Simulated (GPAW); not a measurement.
# X-ray absorption near the K edge of P beside the emission into the same level

P, trigonal, space group R3̄m (No. 166), a = 3.451 Å and c = 9.389 Å. The absorbing P atom has three P at 2.29 Å as nearest neighbours. The P K edge was computed with LDA in GPAW, from dipole transitions into the empty bands. The core level stays filled, so the final states are those of the ground state. Each line is drawn as a Gaussian of 0.9 eV full width that widens to 3.5 eV at 25 eV.

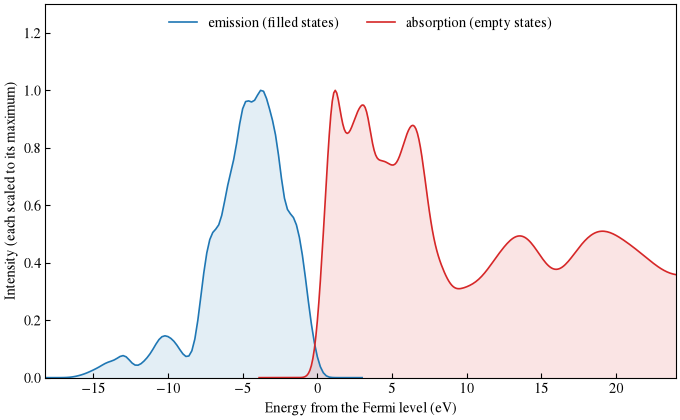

The emission is strongest 3.7 eV below the Fermi level, the absorption 1.2 eV above it. There is no gap on the mesh used, so the filled and empty parts meet. Both parts show p states of the P atom: emission the filled ones, absorption the empty ones. Small even ripples can come from the mesh. The missing core hole would change the absorption, in the first few eV most of all. Whether P takes this structure at room conditions isn't tested here.

The underlying crystal structure is not the ambient form of P, or its cell was measured under non-ambient conditions.

Measured cost of the runs behind these results (GPAW, LDA, P, 2 atoms, cutoff 430 eV), all on 4 MPI ranks of Arm Neoverse N1, shared host:

| run | k-mesh | spectrum's k-mesh | empty bands | wall time |
| --- | --- | --- | --- | --- |
| SCF | 9×9×9 | – | – | 13 s |
| core-level spectrum | 12×12×12 | 9×9×9 | 23 | 95 s |
